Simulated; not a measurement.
# Run report: Cu, geometry relaxation (part 1 of 2)

The run: geometry relaxation of Cu (2 atoms in the cell). Method and program: DFT PBE, scalar-relativistic, plane waves, PAW, no spin polarisation.

The structure derives from a Materials Project entry. It belongs to a series of runs on one base structure; here: film's bulk on the substrate's plane, third vector and atoms relaxed.

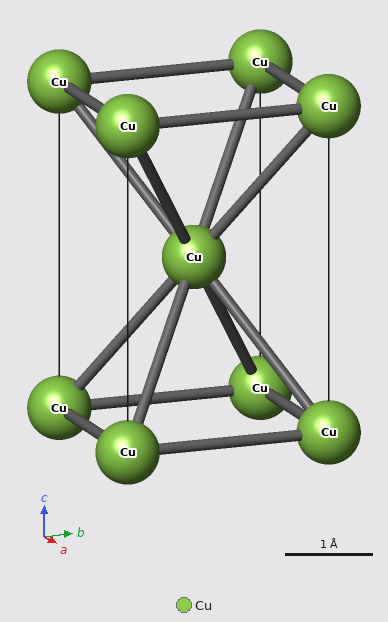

*The input geometry (ball-and-stick view of the reduced cell, seen slightly off an axis).*

### Input file
```yaml
crystal:
  lattice:
    - [3.8482933217, 0.0, 0.0]
    - [0.0, 3.8482933217, 0.0]
    - [-1.9241466609, 0.0, 1.6919630608]
  atoms:
    - { symbol: Cu, position: [0.0, 0.0, 0.0] }
    - { symbol: Cu, position: [0.5, 0.5, 0.0] }
basis:
  ecutwfc: 420
kpoints:
  mp_grid: { grid: [9, 9, 20] }
hamiltonian:
  xc: pbe
scf:
  occupations: { method: gaussian, width: 0.1 }
output:
  forces: true
  stress: true
  eigenvalues: true
  write_density: true
  write_potential: true
  elf: true
  volumetric_format: npy
relax:
  adjacent_minimum: "off"
  f_tol: 0.01
  max_steps: 50
  cell: { fix: [a, b, gamma], stress_tol: 0.1 }
```

Launched with:
```bash
dft run input.yaml --threads 4 --pin off --max-ram 8192MiB --backend cpu --events-out ev --progress --plain --runs-dir out
```

### What the program printed
```
Warning: crystal.symmetry: narrowed to the stabiliser of the k-point mesh — unitary ops 16 → 8; excluded 8 operations that carry a point of the 9×9×20 mesh (shift [0, 0, 0]) off the mesh (the run samples exactly the mesh kpoints.mp_grid names, as under crystal.symmetry.detect: false, and its converged state has the mesh's symmetry, not the crystal's; ε∞, the Born charges and the force constants of a linear response (`dielectric:` by the response, `phonons.method: dfpt`) are averaged over those of the crystal's operations that the state keeps within a tolerance, where `mesh_tensors`, `unaveraged_element` or `gamma_mean_max_change_ev_ang2` stands beside them; a row that `dielectric.field_direction` solves alone is averaged likewise, with nothing beside; a Γ-centred mesh of equal divisions is mapped onto itself by every operation and keeps the whole group, as does a half-shifted one under kpoints.further_shifts: images)
Engine: dft, x86_64-unknown-linux-gnu
Pseudopotentials: kind: paw
Pseudopotential: Cu, paw, valence charge 19, recommended cutoff 420 eV (normal), Cu.paw
Functional definition: PBE
  parameter kappa = 0.804
  parameter beta = 0.06672455060314922
  exchange = pbe_x(kappa = kappa, mu = beta*pi^2/3)
  correlation = pbe_c(beta = beta)
Crystal: 2 atoms, lattice volume = 25.057 Å³
Basis set: ecut = 420 eV, 503 PW (Γ), exchange–correlation on 54×54×36 points (8 copies of the dense FFT grid, shifted against one another)
Bands: 23, of which v1, the nominal top of the filled ones, is band 19 counted from 1 (18 counted from 0)
Symmetry: 8 space group operations
k-points: 455 of 1620
Non-local potential: Cu, projectors of the file, l = 0: 3, l = 1: 2, l = 2: 3, l = 3: 1
PAW form: soft (Blöchl's): semilocal exchange-correlation on the pseudo side does not see the compensation charge
PAW one-centre angular grid: Cu, 590 points (default); XC on 64 Gauss nodes
Initial density: superposition of atomic densities (neutral atoms: chi_scale 0, normalization atom), corrected by the library's trained network
Initial wavefunctions: pseudopotential atomic-orbital guess
Functional: x = pbe(κ = 0.804, μ = 0.2195149727645171), c = pbe(β = 0.06672455060314922)
SCF iter   1: F=—  HF=-13250.302000 eV  |F-HF|=—  |Δ(HF+E_count)|=         —  Δρ=7.83e-4  dr2=3.20e-5  ethr=1.77e-3  ⟨swp⟩=4.9  Hψ=38041  notcnv=0
preconditioner: auto → none  [metal: Δε(μ)=0.005 eV  Ē_g=10.201 eV  σ=0.100 eV  W_gap=0.03  n_scr=6 (ndim 8)  ℏωp=34.8 eV  f_vac=0.000  D(μ)=0.65/eV (n_scr^D=2)  sad-step TF]
SCF iter   2: F=—  HF=-13250.302239 eV  |F-HF|=—  |Δ(HF+E_count)|=   2.39e-4  Δρ=5.04e-4  dr2=2.09e-5  ethr=8.41e-8  ⟨swp⟩=3.0  Hψ=27864  notcnv=0  defer=1
SCF iter   3: F=—  HF=-13250.302264 eV  |F-HF|=—  |Δ(HF+E_count)|=   2.53e-5  Δρ=1.83e-4  dr2=2.97e-6  ethr=5.50e-8  ⟨swp⟩=2.0  Hψ=15379  notcnv=0  defer=1
iter 4 did not close the SCF: its close was put off for the readings that it lacked (scf_convergence_deferred on its scf_iter line)
SCF iter   4: F=-13250.302266 eV  HF=-13250.302266 eV  |F-HF|=7.14e-8  |Δ(HF+E_count)|=   1.83e-6  Δρ=2.47e-5  dr2=5.18e-8  ethr=7.81e-9  ⟨swp⟩=2.0  Hψ=15409  notcnv=0  defer=1
iter 5 did not close the SCF: its close was put off for the readings that it lacked (scf_convergence_deferred on its scf_iter line)
SCF iter   5: F=-13250.302266 eV  HF=-13250.302266 eV  |F-HF|=2.30e-9  |Δ(HF+E_count)|=   7.82e-8  Δρ=5.20e-6  dr2=1.93e-9  ethr=1.36e-10  ⟨swp⟩=2.1  Hψ=14429  notcnv=0  defer=1
SCF iter   6: F=-13250.302266 eV  HF=-13250.302266 eV  |F-HF|=1.46e-11  |Δ(HF+E_count)|=   2.62e-9  Δρ=3.90e-7  dr2=1.47e-11  ethr=5.08e-12  ⟨swp⟩=5.2  Hψ=55958  notcnv=0
SCF 1 converged in 6 iterations: F = -13250.302266 eV  dr2 = 1.47e-11
  greatest PAW one-centre occupation: 1.000 electrons in one spin orbital (limit 2), on the Cu atom at site 1 (counted from 0), in its partial waves of l = 0
relax step   1: F+E_penalty+E_count = -13250.30226601 eV  Δ(F+E_penalty+E_count) = +0.000e0 eV  max|allowed force component| = 1.864e-29 eV/Å  Δτ_max = 0.0000 Å  P = -5.584 GPa  Ω = 25.057 Å³  fix = [a, b, gamma]  reactions: a -6.615, b -7.010 GPa  (6 SCF iters, accepted)
Crystal: 2 atoms, lattice volume = 24.847 Å³
Basis set: ecut = 420 eV, 499 PW (Γ), exchange–correlation on 54×54×36 points (8 copies of the dense FFT grid, shifted against one another)
Initial density: handed on by an earlier stage of this run
Initial wavefunctions: those handed on with the density
iter 1 solved again at ethr=4.32e-6 eV; its pass at ethr=3.10e-3 eV (dr2=1.64e-3 eV) is discarded
SCF iter   1: F=—  HF=-13250.306195 eV  |F-HF|=—  |Δ(HF+E_count)|=         —  Δρ=3.15e-3  dr2=1.58e-3  ethr=4.32e-6  ⟨swp⟩=1.5  Hψ=49878  notcnv=0
preconditioner: auto → none  [metal: Δε(μ)=0.002 eV  Ē_g=10.261 eV  σ=0.100 eV  W_gap=0.01  n_scr=6 (ndim 8)  ℏωp=34.9 eV  f_vac=0.000  D(μ)=0.68/eV (n_scr^D=2)]
SCF iter   2: F=—  HF=-13250.305876 eV  |F-HF|=—  |Δ(HF+E_count)|=   3.18e-4  Δρ=3.09e-4  dr2=1.04e-5  ethr=4.16e-6  ⟨swp⟩=2.1  Hψ=14237  notcnv=0
SCF iter   3: F=—  HF=-13250.305860 eV  |F-HF|=—  |Δ(HF+E_count)|=   1.66e-5  Δρ=2.08e-4  dr2=8.43e-6  ethr=2.74e-8  ⟨swp⟩=2.0  Hψ=19037  notcnv=0
iter 4 did not close the SCF: its close was put off for the readings that it lacked (scf_convergence_deferred on its scf_iter line)
SCF iter   4: F=-13250.305858 eV  HF=-13250.305858 eV  |F-HF|=8.73e-8  |Δ(HF+E_count)|=   1.79e-6  Δρ=2.47e-5  dr2=4.22e-8  ethr=2.22e-8  ⟨swp⟩=2.1  Hψ=13768  notcnv=0
iter 5 did not close the SCF: its close was put off for the readings that it lacked (scf_convergence_deferred on its scf_iter line)
SCF iter   5: F=-13250.305858 eV  HF=-13250.305858 eV  |F-HF|=1.61e-9  |Δ(HF+E_count)|=   1.02e-7  Δρ=2.68e-6  dr2=1.05e-9  ethr=1.11e-10  ⟨swp⟩=2.0  Hψ=19057  notcnv=0
SCF iter   6: F=-13250.305858 eV  HF=-13250.305858 eV  |F-HF|=1.82e-12  |Δ(HF+E_count)|=  2.55e-10  Δρ=2.20e-7  dr2=5.23e-12  ethr=2.75e-12  ⟨swp⟩=4.1  Hψ=52902  notcnv=0
SCF 2 converged in 6 iterations: F = -13250.305858 eV  dr2 = 5.23e-12
relax step   2: F+E_penalty+E_count = -13250.30585809 eV  Δ(F+E_penalty+E_count) = -3.592e-3 eV  max|allowed force component| = 6.784e-29 eV/Å  Δτ_max = 0.0000 Å  P = -4.604 GPa  Ω = 24.847 Å³  energy of the carried Pulay correction = +1.462e-4 eV  fix = [a, b, gamma]  reactions: a -5.680, b -6.015 GPa  (6 SCF iters, dr2 threshold 2.00e-7 eV, accepted)
Crystal: 2 atoms, lattice volume = 24.406 Å³
Basis set: ecut = 420 eV, 475 PW (Γ), exchange–correlation on 54×54×36 points (8 copies of the dense FFT grid, shifted against one another)
iter 1 solved again at ethr=1.79e-5 eV; its pass at ethr=3.10e-3 eV (dr2=6.81e-3 eV) is discarded
SCF iter   1: F=—  HF=-13250.310503 eV  |F-HF|=—  |Δ(HF+E_count)|=         —  Δρ=6.63e-3  dr2=6.87e-3  ethr=1.79e-5  ⟨swp⟩=1.3  Hψ=51182  notcnv=0
preconditioner: auto → none  [metal: Δε(μ)=0.008 eV  Ē_g=10.390 eV  σ=0.100 eV  W_gap=0.04  n_scr=6 (ndim 8)  ℏωp=35.3 eV  f_vac=0.000  D(μ)=0.75/eV (n_scr^D=2)]
SCF iter   2: F=—  HF=-13250.309095 eV  |F-HF|=—  |Δ(HF+E_count)|=   1.41e-3  Δρ=6.56e-4  dr2=4.69e-5  ethr=1.79e-5  ⟨swp⟩=2.1  Hψ=14207  notcnv=0
SCF iter   3: F=—  HF=-13250.309026 eV  |F-HF|=—  |Δ(HF+E_count)|=   6.94e-5  Δρ=4.19e-4  dr2=3.38e-5  ethr=1.23e-7  ⟨swp⟩=2.0  Hψ=19049  notcnv=0
SCF iter   4: F=—  HF=-13250.309019 eV  |F-HF|=—  |Δ(HF+E_count)|=   7.34e-6  Δρ=4.93e-5  dr2=1.88e-7  ethr=8.90e-8  ⟨swp⟩=2.1  Hψ=14040  notcnv=0
iter 5 did not close the SCF: its close was put off for the readings that it lacked (scf_convergence_deferred on its scf_iter line)
SCF iter   5: F=-13250.309019 eV  HF=-13250.309019 eV  |F-HF|=4.43e-9  |Δ(HF+E_count)|=   4.67e-7  Δρ=6.60e-6  dr2=3.99e-9  ethr=4.96e-10  ⟨swp⟩=2.0  Hψ=19114  notcnv=0
SCF iter   6: F=-13250.309019 eV  HF=-13250.309019 eV  |F-HF|=1.27e-11  |Δ(HF+E_count)|=  7.20e-10  Δρ=6.83e-7  dr2=4.11e-11  ethr=1.05e-11  ⟨swp⟩=5.0  Hψ=57438  notcnv=0
SCF 3 converged in 6 iterations: F = -13250.309019 eV  dr2 = 4.11e-11
relax step   3: F+E_penalty+E_count = -13250.30901909 eV  Δ(F+E_penalty+E_count) = -3.161e-3 eV  max|allowed force component| = 4.733e-30 eV/Å  Δτ_max = 0.0000 Å  P = -2.365 GPa  Ω = 24.406 Å³  energy of the carried Pulay correction = +4.563e-4 eV  fix = [a, b, gamma]  reactions: a -3.509, b -3.665 GPa  (6 SCF iters, dr2 threshold 2.00e-7 eV, accepted)
Initial wavefunctions: pseudopotential atomic-orbital guess (no wavefunctions were taken with the density)
iter 1 solved again at ethr=1.19e-9 eV; its pass at ethr=3.10e-3 eV (dr2=4.53e-7 eV) is discarded
SCF iter   1: F=—  HF=-13250.308475 eV  |F-HF|=—  |Δ(HF+E_count)|=         —  Δρ=8.28e-5  dr2=2.61e-7  ethr=1.19e-9  ⟨swp⟩=3.8  Hψ=72088  notcnv=0
preconditioner: auto → none  [metal: Δε(μ)=0.003 eV  Ē_g=10.420 eV  σ=0.100 eV  W_gap=0.02  n_scr=6 (ndim 8)  ℏωp=35.3 eV  f_vac=0.000  D(μ)=0.72/eV (n_scr^D=2)]
SCF iter   2: F=—  HF=-13250.308475 eV  |F-HF|=—  |Δ(HF+E_count)|=   5.43e-8  Δρ=5.54e-5  dr2=3.03e-7  ethr=6.87e-10  ⟨swp⟩=2.1  Hψ=18784  notcnv=0
SCF iter   3: F=—  HF=-13250.308475 eV  |F-HF|=—  |Δ(HF+E_count)|=   1.47e-7  Δρ=2.45e-5  dr2=7.02e-8  ethr=6.87e-10  ⟨swp⟩=2.0  Hψ=14544  notcnv=0
SCF iter   4: F=—  HF=-13250.308475 eV  |F-HF|=—  |Δ(HF+E_count)|=   1.94e-8  Δρ=2.73e-6  dr2=4.80e-10  ethr=1.85e-10  ⟨swp⟩=2.0  Hψ=15138  notcnv=0
iter 5 did not close the SCF: its close was put off for the readings that it lacked (scf_convergence_deferred on its scf_iter line)
SCF iter   5: F=-13250.308475 eV  HF=-13250.308475 eV  |F-HF|=0.00e0  |Δ(HF+E_count)|=  8.13e-10  Δρ=1.06e-7  dr2=7.91e-13  ethr=1.26e-12  ⟨swp⟩=2.1  Hψ=16283  notcnv=0
SCF iter   6: F=-13250.308475 eV  HF=-13250.308475 eV  |F-HF|=1.82e-12  |Δ(HF+E_count)|=  1.82e-12  Δρ=5.88e-9  dr2=4.13e-15  ethr=1.00e-12  ⟨swp⟩=3.4  Hψ=40707  notcnv=0
SCF 4 converged in 6 iterations: F = -13250.308475 eV  dr2 = 4.13e-15
relax step   4: F+E_penalty+E_count = -13250.30847496 eV  Δ(F+E_penalty+E_count) = +5.441e-4 eV  max|allowed force component| = 2.367e-30 eV/Å  Δτ_max = 0.0000 Å  P = -2.337 GPa  Ω = 24.406 Å³  fix = [a, b, gamma]  reactions: a -3.486, b -3.642 GPa  stress off target by 1.29e-1 GPa on what of the cell is left free  SCF on the basis re-selected at this cell (its energy is not comparable with the rows above)  (6 SCF iters)
basis re-selected at this cell: Δ(F+E_penalty+E_count) = +5.441e-4 eV, ΔP = +0.028 GPa vs the last step (what re-selecting the basis moved, of the pressure what is left beyond the Pulay correction that the steps carried, after the strain that the cell walked since its last selection, with what the two solves' SCF thresholds leave and, on support functions, any second-order correction that the steps lacked; it is no measure of the basis error at this ecutwfc). This SCF's stress stands 1.29e-1 GPa from its target on what of the cell is left free (relax.cell.stress_tol is 1.00e-1 GPa) and its largest allowed force component is 2.37e-30 eV/Å (relax.f_tol is 1.00e-2 eV/Å): not within both, so this SCF does not close the relaxation
Crystal: 2 atoms, lattice volume = 24.430 Å³
iter 1 solved again at ethr=5.10e-8 eV; its pass at ethr=3.10e-3 eV (dr2=1.94e-5 eV) is discarded
SCF iter   1: F=—  HF=-13250.308471 eV  |F-HF|=—  |Δ(HF+E_count)|=         —  Δρ=3.58e-4  dr2=2.00e-5  ethr=5.10e-8  ⟨swp⟩=2.1  Hψ=48318  notcnv=0
preconditioner: auto → none  [metal: Δε(μ)=0.005 eV  Ē_g=10.407 eV  σ=0.100 eV  W_gap=0.03  n_scr=6 (ndim 8)  ℏωp=35.2 eV  f_vac=0.000  D(μ)=0.72/eV (n_scr^D=2)]
SCF iter   2: F=—  HF=-13250.308467 eV  |F-HF|=—  |Δ(HF+E_count)|=   4.17e-6  Δρ=3.91e-5  dr2=1.41e-7  ethr=5.10e-8  ⟨swp⟩=2.1  Hψ=14317  notcnv=0
SCF iter   3: F=—  HF=-13250.308467 eV  |F-HF|=—  |Δ(HF+E_count)|=   2.21e-7  Δρ=2.60e-5  dr2=1.23e-7  ethr=3.72e-10  ⟨swp⟩=2.0  Hψ=19151  notcnv=0
iter 4 did not close the SCF: its close was put off for the readings that it lacked (scf_convergence_deferred on its scf_iter line)
SCF iter   4: F=-13250.308466 eV  HF=-13250.308466 eV  |F-HF|=1.32e-9  |Δ(HF+E_count)|=   2.53e-8  Δρ=3.33e-6  dr2=7.51e-10  ethr=3.24e-10  ⟨swp⟩=2.1  Hψ=13631  notcnv=0
iter 5 did not close the SCF: its close was put off for the readings that it lacked (scf_convergence_deferred on its scf_iter line)
SCF iter   5: F=-13250.308466 eV  HF=-13250.308466 eV  |F-HF|=1.35e-10  |Δ(HF+E_count)|=   1.50e-9  Δρ=8.23e-7  dr2=8.61e-11  ethr=1.98e-12  ⟨swp⟩=2.0  Hψ=19058  notcnv=0
SCF iter   6: F=-13250.308466 eV  HF=-13250.308466 eV  |F-HF|=3.64e-12  |Δ(HF+E_count)|=  3.09e-11  Δρ=6.84e-8  dr2=4.45e-13  ethr=1.00e-12  ⟨swp⟩=4.0  Hψ=47736  notcnv=0
SCF 5 converged in 6 iterations: F = -13250.308466 eV  dr2 = 4.45e-13
relax step   5: F+E_penalty+E_count = -13250.30846648 eV  Δ(F+E_penalty+E_count) = +8.475e-6 eV  max|allowed force component| = 7.021e-29 eV/Å  Δτ_max = 0.0000 Å  P = -2.462 GPa  Ω = 24.430 Å³  energy of the carried Pulay correction = -1.762e-5 eV  fix = [a, b, gamma]  reactions: a -3.607, b -3.771 GPa  (6 SCF iters, accepted)
iter 1 solved again at ethr=4.04e-10 eV; its pass at ethr=3.10e-3 eV (dr2=1.53e-7 eV) is discarded
SCF iter   1: F=—  HF=-13250.308487 eV  |F-HF|=—  |Δ(HF+E_count)|=         —  Δρ=3.40e-6  dr2=4.12e-10  ethr=4.04e-10  ⟨swp⟩=4.1  Hψ=76547  notcnv=0
preconditioner: auto → none  [metal: Δε(μ)=0.005 eV  Ē_g=10.405 eV  σ=0.100 eV  W_gap=0.03  n_scr=6 (ndim 8)  ℏωp=35.2 eV  f_vac=0.000  D(μ)=0.72/eV (n_scr^D=2)]
SCF iter   2: F=—  HF=-13250.308487 eV  |F-HF|=—  |Δ(HF+E_count)|=   7.83e-8  Δρ=1.90e-6  dr2=2.81e-10  ethr=1.08e-12  ⟨swp⟩=2.0  Hψ=19118  notcnv=0
iter 3 did not close the SCF: its close was put off for the readings that it lacked (scf_convergence_deferred on its scf_iter line)
SCF iter   3: F=-13250.308487 eV  HF=-13250.308487 eV  |F-HF|=6.91e-11  |Δ(HF+E_count)|=  2.18e-10  Δρ=6.31e-7  dr2=4.05e-11  ethr=1.00e-12  ⟨swp⟩=2.2  Hψ=12803  notcnv=0
iter 4 did not close the SCF: its close was put off for the readings that it lacked (scf_convergence_deferred on its scf_iter line)
SCF iter   4: F=-13250.308487 eV  HF=-13250.308487 eV  |F-HF|=0.00e0  |Δ(HF+E_count)|=  1.09e-11  Δρ=1.01e-7  dr2=5.60e-13  ethr=1.00e-12  ⟨swp⟩=1.0  Hψ=10465  notcnv=0
iter 5 did not close the SCF: its close was put off for the readings that it lacked (scf_convergence_deferred on its scf_iter line)
SCF iter   5: F=-13250.308487 eV  HF=-13250.308487 eV  |F-HF|=3.64e-12  |Δ(HF+E_count)|=  3.64e-12  Δρ=3.17e-8  dr2=1.47e-13  ethr=1.00e-12  ⟨swp⟩=1.0  Hψ=10465  notcnv=0
iter 6 did not close the SCF: its close was put off for the readings that it lacked (scf_convergence_deferred on its scf_iter line)
SCF iter   6: F=-13250.308487 eV  HF=-13250.308487 eV  |F-HF|=1.82e-12  |Δ(HF+E_count)|=  1.82e-12  Δρ=4.78e-9  dr2=3.24e-15  ethr=1.00e-12  ⟨swp⟩=1.0  Hψ=10465  notcnv=0
SCF iter   7: F=-13250.308487 eV  HF=-13250.308487 eV  |F-HF|=3.64e-12  |Δ(HF+E_count)|=  1.82e-12  Δρ=1.23e-9  dr2=2.33e-16  ethr=1.00e-12  ⟨swp⟩=2.1  Hψ=29955  notcnv=0
SCF 6 converged in 7 iterations: F = -13250.308487 eV  dr2 = 2.33e-16
relax step   6: F+E_penalty+E_count = -13250.30848693 eV  Δ(F+E_penalty+E_count) = -2.045e-5 eV  max|allowed force component| = 7.100e-30 eV/Å  Δτ_max = 0.0000 Å  P = -2.463 GPa  Ω = 24.430 Å³  fix = [a, b, gamma]  reactions: a -3.608, b -3.772 GPa  stress off target by 1.88e-2 GPa on what of the cell is left free  SCF on the basis re-selected at this cell (its energy is not comparable with the rows above)  (7 SCF iters)
```

The PBE cell relaxation behind this (2 atoms in its input) took 17 s of wall time on 4 threads of Intel Xeon Platinum 8488C (Sapphire Rapids), with a peak memory of 0.6 GiB. The host was shared, and the program was a development build.
